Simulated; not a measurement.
# C₂H₈AlNSi: one molecule under many settings

How do the results and run time of C₂H₈AlNSi respond when the settings are drawn wide?

The runs use an electronic-structure code, Gaussian basis; the settings change from run to run.

### 1 The molecule

An earlier PBE0-D4 in a triple-zeta def2 set relaxation fixed the geometry.

SMILES `C=N[CH]([AlH2])[SiH3]`, 13 atoms, charge 0, spin multiplicity 1.

Atoms are counted from 1 here; the program's logs count them from 0.

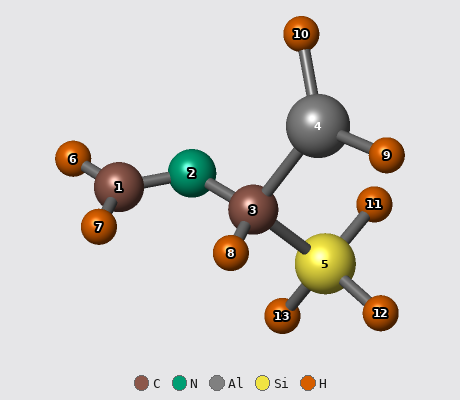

The structure; carbon brown, nitrogen teal, aluminium grey, silicon yellow, hydrogen orange; atoms are numbered from 1 in the order of the file.

### 2 CAM-B3LYP/def2-mTZVPP

Set apart from the defaults: D3(BJ) with three-body dispersion, high accuracy.

in.yaml reads:

```yaml
crystal:
  periodic: [false, false, false]
  atoms:
    - {symbol: C, position_ang: [-1.991609, 0.676231, 0.982139]}
    - {symbol: N, position_ang: [-0.775153, 0.341675, 0.966361]}
    - {symbol: C, position_ang: [-0.160674, -0.085650, -0.252289]}
    - {symbol: Al, position_ang: [0.495539, -1.939884, -0.066688]}
    - {symbol: Si, position_ang: [1.380539, 0.959262, -0.547551]}
    - {symbol: H, position_ang: [-2.442936, 0.994549, 1.919616]}
    - {symbol: H, position_ang: [-2.628294, 0.662085, 0.086510]}
    - {symbol: H, position_ang: [-0.810461, -0.006175, -1.145757]}
    - {symbol: H, position_ang: [1.152124, -2.608964, -1.347777]}
    - {symbol: H, position_ang: [0.367957, -2.706030, 1.310445]}
    - {symbol: H, position_ang: [2.445354, 0.579682, 0.425844]}
    - {symbol: H, position_ang: [1.891376, 0.688379, -1.918471]}
    - {symbol: H, position_ang: [1.096938, 2.410339, -0.397679]}
basis:
  gaussian: {orbitals: def2-mTZVPP}
hamiltonian: {xc: {name: CAM-B3LYP}, dispersion: d3bjatm}
accuracy: high
```

Started as:

```bash
$ dft run in.yaml --threads 4 --pin off --events-out ev --progress --plain --max-ram 10444MiB
```

Standard output:

```text
Functional definition: CAM-B3LYP
  name "CAM-B3LYP"
  cite "Yanai, Tew & Handy, Chem. Phys. Lett. 393, 51 (2004) doi:10.1016/j.cplett.2004.06.011"
  cite "Iikura, Tsuneda, Yanai & Hirao, J. Chem. Phys. 115, 3540 (2001) doi:10.1063/1.1383587"
  cite "Becke, Phys. Rev. A 38, 3098 (1988) doi:10.1103/PhysRevA.38.3098"
  cite "Lee, Yang & Parr, Phys. Rev. B 37, 785 (1988) doi:10.1103/PhysRevB.37.785"
  cite "Vosko, Wilk & Nusair, Can. J. Phys. 58, 1200 (1980) doi:10.1139/p80-159"
  parameter alpha = 0.19
  parameter beta = 0.46
  parameter omega = 0.33/bohr
  parameter ac = 0.81
  # Exact exchange under (alpha + beta erf(omega r))/r, Becke's under what is left of 1/r.
  exchange = (1 - alpha - beta)*b88_x + beta*b88_x_sr(omega) + alpha*exact_x + beta*exact_x_lr(omega)
  correlation = (1 - ac)*vwn5_c + ac*lyp_c
3288 factors; integrals over basis functions are off by at most 2.5e-8 eV
625 factors; integrals over basis functions are off by at most 2.1e-9 eV
mean field evaluation 1: about -18160.7015 eV, gradient 5.2e1 eV
mean field evaluation 2: about -18157.1559 eV, gradient 6.5e1 eV
mean field evaluation 4: about -18166.8745 eV, gradient 3.8e0 eV
mean field evaluation 8: about -18167.0823 eV, gradient 1.7e-1 eV
mean field evaluation 16: about -18167.0824 eV, gradient 5.7e-5 eV
mean field -18167.08235426 eV, -667.6279624283 hartree, gradient 4.7e-8 eV, S^2 0.000000; 0 other end points of the search recorded, 0 dependent functions left out
reference -18167.08237985 eV, -667.6279633687 hartree; 27, 27 occupied and 124, 124 virtual orbitals, 3288 factors
Total energy: -18167.34603506 eV, -667.6376525191 hartree
```

Run time: 6 s. Hardware: 4 threads of Arm Neoverse V2, shared host; peak memory 0.89 GiB.

### 3 B97/def2-TZVPP

Set apart from the defaults: multiplicity 3.

in.yaml: that of step 2 with these lines changed.

```diff
@@ -17,4 +17,5 @@
 basis:
-  gaussian: {orbitals: def2-mTZVPP}
-hamiltonian: {xc: {name: CAM-B3LYP}, dispersion: d3bjatm}
-accuracy: high
+  gaussian: {orbitals: def2-TZVPP}
+magnetization: {spin_polarized: true, initial_magnetization: 2}
+hamiltonian: {xc: {name: B97}}
+output: {forces: true}
```

Launched as before.

Standard output:

```text
Functional definition: B97
  name "B97"
  cite "Becke, J. Chem. Phys. 107, 8554 (1997) doi:10.1063/1.475007"
  parameter cx = 0.1943
  parameter cx0 = 0.8094
  parameter cx1 = 0.5073
  parameter cx2 = 0.7481
  parameter css0 = 0.1737
  parameter css1 = 2.3487
  parameter css2 = -2.4868
  parameter cos0 = 0.9454
  parameter cos1 = 0.7471
  parameter cos2 = -4.5961
  exchange = spin_sum(e_x_unif_s*poly(b97_u_x, cx0, cx1, cx2)) + cx*exact_x
  correlation = spin_sum(e_c_pw_same_spin*poly(b97_u_same, css0, css1, css2))
      + integral(e_c_pw_opposite_spin*poly(b97_u_opposite, cos0, cos1, cos2))
1566 factors; their error is unknown
mean field evaluation 1: about -18141.0621 eV, gradient 5.6e1 eV
mean field evaluation 2: about -17827.6094 eV, gradient 1.8e2 eV
mean field evaluation 4: about -18153.6335 eV, gradient 3.9e1 eV
mean field evaluation 8: about -18162.0666 eV, gradient 8.3e-1 eV
mean field evaluation 16: about -18162.0904 eV, gradient 1.7e-1 eV
mean field evaluation 32: about -18162.1064 eV, gradient 7.3e-3 eV
mean field evaluation 64: about -18161.9001 eV, gradient 4.5e0 eV
mean field -18162.10641482 eV, -667.4451000266 hartree, gradient 4.4e-6 eV, S^2 2.009338; 5 other end points of the search recorded, 0 dependent functions left out
the calculation of the forces begins
reference -18162.10645569 eV, -667.4451015286 hartree; 28, 26 occupied and 261, 263 virtual orbitals, 1566 factors
Total energy: -18162.10645569 eV, -667.4451015286 hartree
Atom 0 at    -1.991609     0.676231     0.982139 Å, force    -6.436492     1.397814     0.690745 eV/Å
Atom 1 at    -0.775153     0.341675     0.966361 Å, force     6.940401    -1.214344    -2.468215 eV/Å
Atom 2 at    -0.160674    -0.085650    -0.252289 Å, force    -0.915034     0.938638     1.429214 eV/Å
Atom 3 at     0.495539    -1.939884    -0.066688 Å, force    -0.069497    -1.230380    -0.080461 eV/Å
Atom 4 at     1.380539     0.959262    -0.547551 Å, force     0.620794     0.210677     0.088626 eV/Å
Atom 5 at    -2.442936     0.994549     1.919616 Å, force    -0.237646    -0.488797    -0.004295 eV/Å
Atom 6 at    -2.628294     0.662085     0.086510 Å, force     0.333757     0.637442     0.033162 eV/Å
Atom 7 at    -0.810461    -0.006175    -1.145757 Å, force    -0.246794    -0.529876     0.318567 eV/Å
Atom 8 at     1.152124    -2.608964    -1.347777 Å, force     0.193820     0.208141     0.009994 eV/Å
Atom 9 at     0.367957    -2.706030     1.310445 Å, force     0.039195     0.157069     0.030240 eV/Å
Atom 10 at     2.445354     0.579682     0.425844 Å, force    -0.066328    -0.020651    -0.033163 eV/Å
Atom 11 at     1.891376     0.688379    -1.918471 Å, force    -0.021583     0.016752     0.015069 eV/Å
Atom 12 at     1.096938     2.410339    -0.397679 Å, force    -0.134593    -0.082484    -0.029482 eV/Å
Dipole moment:    -0.132777     0.229237    -0.193829 e Å
```

Run time: 46 s. Hardware: 4 threads of Arm Neoverse V2, shared host; peak memory 1.7 GiB.

Largest force 7.466 eV/Å, dipole 1.58 D, ⟨S²⟩ 2.009.

### 4 B2GP-PLYP/6-31G*

Set apart from the defaults: charge -1, multiplicity 2, high accuracy.

in.yaml: that of step 3 with these lines changed.

```diff
@@ -17,5 +17,7 @@
 basis:
-  gaussian: {orbitals: def2-TZVPP}
-magnetization: {spin_polarized: true, initial_magnetization: 2}
-hamiltonian: {xc: {name: B97}}
+  gaussian: {orbitals: "6-31G*"}
+total_charge: -1
+magnetization: {spin_polarized: true, initial_magnetization: 1}
+hamiltonian: {xc: {name: B2GP-PLYP}}
+accuracy: high
 output: {forces: true}
```

The command is unchanged.

Standard output:

```text
Functional definition: B2GP-PLYP
  name "B2GP-PLYP"
  cite "Karton, Tarnopolsky, Lamère, Schatz & Martin, J. Phys. Chem. A 112, 12868 (2008) doi:10.1021/jp801805p"
  cite "Becke, Phys. Rev. A 38, 3098 (1988) doi:10.1103/PhysRevA.38.3098"
  cite "Lee, Yang & Parr, Phys. Rev. B 37, 785 (1988) doi:10.1103/PhysRevB.37.785"
  parameter a = 0.65
  parameter c = 0.36
  exchange = (1 - a)*b88_x + a*exact_x
  correlation = (1 - c)*lyp_c + c*(mp2_os + mp2_ss)
2359 factors; integrals over basis functions are off by at most 3.6e-9 eV
mean field evaluation 1: about -18143.4557 eV, gradient 1.3e1 eV
mean field evaluation 2: about -18143.5215 eV, gradient 1.3e1 eV
mean field evaluation 4: about -18144.7804 eV, gradient 3.2e0 eV
mean field evaluation 8: about -18144.8401 eV, gradient 1.4e-1 eV
mean field evaluation 16: about -18144.8406 eV, gradient 2.6e-3 eV
mean field evaluation 32: about -18144.8406 eV, gradient 7.1e-7 eV
mean field -18144.84057867 eV, -666.8105922515 hartree, gradient 7.7e-8 eV, S^2 0.757305; 2 other end points of the search recorded, 0 dependent functions left out
13 core orbitals not correlated: weight in the atoms' cores, before any rotation towards them, 1.000 or more for the frozen orbitals, at most 0.000 for the correlated occupied ones
reference -18144.84060257 eV, -666.8105931299 hartree; 15, 14 occupied and 71, 72 virtual orbitals, 2359 factors
second order -17.98970932 eV of doubles, -0.00000000 eV of singles
the calculation of the forces begins
Total energy: -18151.31689793 eV, -667.0485925944 hartree
Atom 0 at    -1.991609     0.676231     0.982139 Å, force    -0.748799     0.151944    -0.035719 eV/Å
Atom 1 at    -0.775153     0.341675     0.966361 Å, force     0.842705     0.051653     0.071652 eV/Å
Atom 2 at    -0.160674    -0.085650    -0.252289 Å, force     0.206611     0.806467    -0.409863 eV/Å
Atom 3 at     0.495539    -1.939884    -0.066688 Å, force    -0.133052    -1.115647    -0.024749 eV/Å
Atom 4 at     1.380539     0.959262    -0.547551 Å, force    -0.252753    -0.743895     0.464208 eV/Å
Atom 5 at    -2.442936     0.994549     1.919616 Å, force    -0.093135     0.003752    -0.009624 eV/Å
Atom 6 at    -2.628294     0.662085     0.086510 Å, force    -0.061634    -0.007894     0.043890 eV/Å
Atom 7 at    -0.810461    -0.006175    -1.145757 Å, force    -0.128108     0.080931     0.168904 eV/Å
Atom 8 at     1.152124    -2.608964    -1.347777 Å, force     0.192298    -0.011450    -0.255885 eV/Å
Atom 9 at     0.367957    -2.706030     1.310445 Å, force     0.037480    -0.061767     0.289151 eV/Å
Atom 10 at     2.445354     0.579682     0.425844 Å, force    -0.006945     0.287068    -0.093162 eV/Å
Atom 11 at     1.891376     0.688379    -1.918471 Å, force     0.044786     0.176100    -0.048109 eV/Å
Atom 12 at     1.096938     2.410339    -0.397679 Å, force     0.100546     0.382738    -0.160693 eV/Å
Dipole moment:    -0.408279     1.453324    -0.130882 e Å
```

Wall time 25 s (4 threads of Arm Neoverse V2, shared host); peak memory 0.91 GiB.

Largest force 1.124 eV/Å, ⟨S²⟩ 0.757.

### 5 wB97X-V/def2-TZVPD

in.yaml: that of step 4 with these lines changed.

```diff
@@ -17,7 +17,3 @@
 basis:
-  gaussian: {orbitals: "6-31G*"}
-total_charge: -1
-magnetization: {spin_polarized: true, initial_magnetization: 1}
-hamiltonian: {xc: {name: B2GP-PLYP}}
-accuracy: high
-output: {forces: true}
+  gaussian: {orbitals: def2-TZVPD}
+hamiltonian: {xc: {name: wB97X-V}}
```

Launched as before.

Standard output:

```text
Functional definition: wB97X-V
  name "wB97X-V"
  cite "Mardirossian & Head-Gordon, Phys. Chem. Chem. Phys. 16, 9904 (2014) doi:10.1039/C3CP54374A"
  cite "Becke, J. Chem. Phys. 107, 8554 (1997) doi:10.1063/1.475007"
  cite "Vydrov & Van Voorhis, J. Chem. Phys. 133, 244103 (2010) doi:10.1063/1.3521275"
  parameter omega = 0.3/bohr
  parameter cx = 0.167
  parameter cx1 = 0.603
  parameter cx2 = 1.194
  parameter css0 = 0.556
  parameter css1 = -0.257
  parameter cos0 = 1.219
  parameter cos1 = -1.850
  parameter b = 6.0
  parameter c = 0.01
  exchange = spin_sum(e_x_unif_sr(omega)*poly(b97_u_x, 1 - cx, cx1, cx2)) + cx*exact_x_sr(omega) + exact_x_lr(omega)
  correlation = spin_sum(e_c_pw_same_spin*poly(b97_u_same, css0, css1))
      + integral(e_c_pw_opposite_spin*poly(b97_u_opposite, cos0, cos1)) + vv10(b, c)
1492 factors; their error is unknown
568 factors; integrals over basis functions are off by at most 9.5e-6 eV
mean field evaluation 1: about -18161.6542 eV, gradient 4.2e1 eV
mean field evaluation 2: about -18162.3427 eV, gradient 4.0e1 eV
mean field evaluation 4: about -18165.8825 eV, gradient 2.6e0 eV
mean field evaluation 8: about -18165.9090 eV, gradient 1.4e-1 eV
mean field evaluation 16: about -18165.9030 eV, gradient 2.2e-4 eV
mean field -18165.90302882 eV, -667.5846230180 hartree, gradient 3.3e-5 eV, S^2 0.000000; 0 other end points of the search recorded, 0 dependent functions left out
reference -18165.90302576 eV, -667.5846229055 hartree; 27, 27 occupied and 242, 242 virtual orbitals, 1492 factors
Total energy: -18165.90302576 eV, -667.5846229055 hartree
```

Run time: 11 s. Hardware: 4 threads of Arm Neoverse V2, shared host; peak memory 0.9 GiB.

### 6 B3LYP/pcseg-2

Options: high accuracy.

in.yaml: that of step 5 with these lines changed.

```diff
@@ -17,3 +17,4 @@
 basis:
-  gaussian: {orbitals: def2-TZVPD}
-hamiltonian: {xc: {name: wB97X-V}}
+  gaussian: {orbitals: pcseg-2}
+hamiltonian: {xc: {name: B3LYP}}
+accuracy: high
```

The command is unchanged.

Standard output:

```text
Functional definition: B3LYP
  name "B3LYP"
  cite "Stephens, Devlin, Chabalowski & Frisch, J. Phys. Chem. 98, 11623 (1994) doi:10.1021/j100096a001"
  cite "Becke, Phys. Rev. A 38, 3098 (1988) doi:10.1103/PhysRevA.38.3098"
  cite "Lee, Yang & Parr, Phys. Rev. B 37, 785 (1988) doi:10.1103/PhysRevB.37.785"
  cite "Vosko, Wilk & Nusair, Can. J. Phys. 58, 1200 (1980) doi:10.1139/p80-159"
  parameter a0 = 0.2
  parameter ax = 0.72
  parameter ac = 0.81
  exchange = (1 - a0 - ax)*slater_x + ax*b88_x + a0*exact_x
  correlation = (1 - ac)*vwn_rpa_c + ac*lyp_c
5018 factors; integrals over basis functions are off by at most 2.1e-8 eV
mean field evaluation 1: about -18161.2686 eV, gradient 6.4e1 eV
mean field evaluation 2: about -18103.2413 eV, gradient 1.4e2 eV
mean field evaluation 4: about -18170.5953 eV, gradient 1.1e1 eV
mean field evaluation 8: about -18170.9546 eV, gradient 4.9e-1 eV
mean field evaluation 16: about -18171.1197 eV, gradient 8.3e-5 eV
mean field -18171.11974407 eV, -667.7763337672 hartree, gradient 3.3e-8 eV, S^2 0.000000; 0 other end points of the search recorded, 0 dependent functions left out
reference -18171.11979707 eV, -667.7763357151 hartree; 27, 27 occupied and 243, 243 virtual orbitals, 5018 factors
Total energy: -18171.11979707 eV, -667.7763357151 hartree
```

Run time: 17 s. Hardware: 4 threads of Arm Neoverse V2, shared host; peak memory 2.2 GiB.

### 7 revPBE/def2-SVPD

Options: atoms shaken by 0.03 Å.

in.yaml reads:

```yaml
crystal:
  periodic: [false, false, false]
  atoms:
    - {symbol: C, position_ang: [-1.981732, 0.654179, 0.945383]}
    - {symbol: N, position_ang: [-0.730968, 0.332627, 0.974826]}
    - {symbol: C, position_ang: [-0.177092, -0.148881, -0.297331]}
    - {symbol: Al, position_ang: [0.460129, -1.956118, -0.040181]}
    - {symbol: Si, position_ang: [1.393960, 0.935239, -0.560487]}
    - {symbol: H, position_ang: [-2.433745, 1.016853, 1.940262]}
    - {symbol: H, position_ang: [-2.596739, 0.673823, 0.053761]}
    - {symbol: H, position_ang: [-0.833243, -0.057643, -1.115096]}
    - {symbol: H, position_ang: [1.153036, -2.566000, -1.314425]}
    - {symbol: H, position_ang: [0.367066, -2.738162, 1.329620]}
    - {symbol: H, position_ang: [2.434433, 0.578672, 0.394234]}
    - {symbol: H, position_ang: [1.840437, 0.721296, -1.938364]}
    - {symbol: H, position_ang: [1.054359, 2.385801, -0.447329]}
basis:
  gaussian: {orbitals: def2-SVPD}
hamiltonian: {xc: {name: revPBE}}
output: {forces: true}
```

Launched as before.

Standard output:

```text
Functional definition: revPBE
  name "revPBE"
  cite "Zhang & Yang, Phys. Rev. Lett. 80, 890 (1998) doi:10.1103/PhysRevLett.80.890"
  cite "Perdew, Burke & Ernzerhof, Phys. Rev. Lett. 77, 3865 (1996) doi:10.1103/PhysRevLett.77.3865"
  parameter kappa = 1.245
  parameter beta = 0.06672455060314922
  exchange = pbe_x(kappa = kappa, mu = beta*pi^2/3)
  correlation = pbe_c(beta = beta)
1482 factors; their error is unknown
mean field evaluation 1: about -18147.7751 eV, gradient 5.5e1 eV
mean field evaluation 2: about -18084.3207 eV, gradient 1.3e2 eV
mean field evaluation 4: about -18155.6618 eV, gradient 1.0e1 eV
mean field evaluation 8: about -18156.1144 eV, gradient 1.5e-1 eV
mean field evaluation 16: about -18156.0303 eV, gradient 2.5e-3 eV
mean field -18156.03029414 eV, -667.2218067102 hartree, gradient 1.5e-5 eV, S^2 0.000000; 0 other end points of the search recorded, 0 dependent functions left out
the calculation of the forces begins
reference -18156.03037269 eV, -667.2218095970 hartree; 27, 27 occupied and 145, 145 virtual orbitals, 1482 factors
Total energy: -18156.03037269 eV, -667.2218095970 hartree
Atom 0 at    -1.981732     0.654179     0.945383 Å, force     0.517161     0.784015     2.689714 eV/Å
Atom 1 at    -0.730968     0.332627     0.974826 Å, force    -0.914081    -0.283119    -0.814930 eV/Å
Atom 2 at    -0.177092    -0.148881    -0.297331 Å, force     1.577944     0.776015     2.416238 eV/Å
Atom 3 at     0.460129    -1.956118    -0.040181 Å, force     0.301064    -0.583508     0.054570 eV/Å
Atom 4 at     1.393960     0.935239    -0.560487 Å, force    -1.005074     0.194208    -0.386938 eV/Å
Atom 5 at    -2.433745     1.016853     1.940262 Å, force     0.298601    -0.394690    -1.210899 eV/Å
Atom 6 at    -2.596739     0.673823     0.053761 Å, force    -0.583302    -0.128158    -0.773256 eV/Å
Atom 7 at    -0.833243    -0.057643    -1.115096 Å, force    -1.392857     0.244548    -1.920497 eV/Å
Atom 8 at     1.153036    -2.566000    -1.314425 Å, force     0.177950    -0.302353    -0.312023 eV/Å
Atom 9 at     0.367066    -2.738162     1.329620 Å, force    -0.047027    -0.090522     0.189517 eV/Å
Atom 10 at     2.434433     0.578672     0.394234 Å, force     0.672824    -0.223871     0.587167 eV/Å
Atom 11 at     1.840437     0.721296    -1.938364 Å, force     0.427072    -0.165390    -0.680801 eV/Å
Atom 12 at     1.054359     2.385801    -0.447329 Å, force    -0.030275     0.172825     0.162137 eV/Å
Dipole moment:    -0.270696     0.024304    -0.196387 e Å
```

Wall time 1.9 s (4 threads of Arm Neoverse V2, shared host).

Largest force 2.988 eV/Å, dipole 1.61 D.

### 8 PBE0/6-31G*

This run has charge -1, multiplicity 2, a grid of angular degree 23, D3(BJ) dispersion.

in.yaml reads:

```yaml
crystal:
  periodic: [false, false, false]
  atoms:
    - {symbol: C, position_ang: [-1.991609, 0.676231, 0.982139]}
    - {symbol: N, position_ang: [-0.775153, 0.341675, 0.966361]}
    - {symbol: C, position_ang: [-0.160674, -0.085650, -0.252289]}
    - {symbol: Al, position_ang: [0.495539, -1.939884, -0.066688]}
    - {symbol: Si, position_ang: [1.380539, 0.959262, -0.547551]}
    - {symbol: H, position_ang: [-2.442936, 0.994549, 1.919616]}
    - {symbol: H, position_ang: [-2.628294, 0.662085, 0.086510]}
    - {symbol: H, position_ang: [-0.810461, -0.006175, -1.145757]}
    - {symbol: H, position_ang: [1.152124, -2.608964, -1.347777]}
    - {symbol: H, position_ang: [0.367957, -2.706030, 1.310445]}
    - {symbol: H, position_ang: [2.445354, 0.579682, 0.425844]}
    - {symbol: H, position_ang: [1.891376, 0.688379, -1.918471]}
    - {symbol: H, position_ang: [1.096938, 2.410339, -0.397679]}
basis:
  gaussian: {orbitals: "6-31G*", final_grid: {core_spheres: 8, valence_spheres: 7, degree: 23}}
total_charge: -1
magnetization: {spin_polarized: true, initial_magnetization: 1}
hamiltonian: {xc: {name: PBE0}, dispersion: d3bj}
output: {forces: true}
```

The command is unchanged.

Standard output:

```text
Functional definition: PBE0
  name "PBE0"
  cite "Adamo & Barone, J. Chem. Phys. 110, 6158 (1999) doi:10.1063/1.478522"
  cite "Perdew, Burke & Ernzerhof, Phys. Rev. Lett. 77, 3865 (1996) doi:10.1103/PhysRevLett.77.3865"
  parent pbe
  parameter a = 0.25
  parameter kappa = 0.804
  parameter beta = 0.06672455060314922
  exchange = (1 - a)*pbe_x(kappa = kappa, mu = beta*pi^2/3) + a*exact_x
  correlation = pbe_c(beta = beta)
1012 factors; integrals over basis functions are off by at most 9.7e-4 eV
mean field evaluation 1: about -18153.9018 eV, gradient 1.5e1 eV
mean field evaluation 2: about -18154.2898 eV, gradient 1.4e1 eV
mean field evaluation 4: about -18155.2686 eV, gradient 1.6e0 eV
mean field evaluation 8: about -18155.5649 eV, gradient 1.8e-1 eV
mean field evaluation 16: about -18155.5653 eV, gradient 3.3e-4 eV
mean field -18155.56525660 eV, -667.2047168960 hartree, gradient 8.2e-5 eV, S^2 0.754866; 0 other end points of the search recorded, 0 dependent functions left out
the calculation of the forces begins
reference -18155.56529629 eV, -667.2047183546 hartree; 28, 27 occupied and 71, 72 virtual orbitals, 1012 factors
Total energy: -18155.83873678 eV, -667.2147671070 hartree
Atom 0 at    -1.991609     0.676231     0.982139 Å, force    -0.393474     0.039638    -0.061817 eV/Å
Atom 1 at    -0.775153     0.341675     0.966361 Å, force     0.763904     0.033488    -0.150085 eV/Å
Atom 2 at    -0.160674    -0.085650    -0.252289 Å, force    -0.052560     0.913037    -0.075940 eV/Å
Atom 3 at     0.495539    -1.939884    -0.066688 Å, force    -0.042574    -0.882802    -0.028949 eV/Å
Atom 4 at     1.380539     0.959262    -0.547551 Å, force    -0.341661    -0.882144     0.488358 eV/Å
Atom 5 at    -2.442936     0.994549     1.919616 Å, force    -0.127581     0.043527     0.119727 eV/Å
Atom 6 at    -2.628294     0.662085     0.086510 Å, force    -0.121818    -0.018799    -0.075549 eV/Å
Atom 7 at    -0.810461    -0.006175    -1.145757 Å, force    -0.158983     0.074402     0.064493 eV/Å
Atom 8 at     1.152124    -2.608964    -1.347777 Å, force     0.222674    -0.061254    -0.353849 eV/Å
Atom 9 at     0.367957    -2.706030     1.310445 Å, force     0.006933    -0.120399     0.379718 eV/Å
Atom 10 at     2.445354     0.579682     0.425844 Å, force     0.101263     0.214050     0.009141 eV/Å
Atom 11 at     1.891376     0.688379    -1.918471 Å, force     0.088006     0.135348    -0.165170 eV/Å
Atom 12 at     1.096938     2.410339    -0.397679 Å, force     0.055871     0.511907    -0.150078 eV/Å
Dipole moment:    -0.402360     1.400425    -0.140234 e Å
```

It took 1.6 s on 4 threads of Arm Neoverse V2, shared host.

Largest force 1.065 eV/Å, ⟨S²⟩ 0.755.

(Continued in part 2 of 2.)
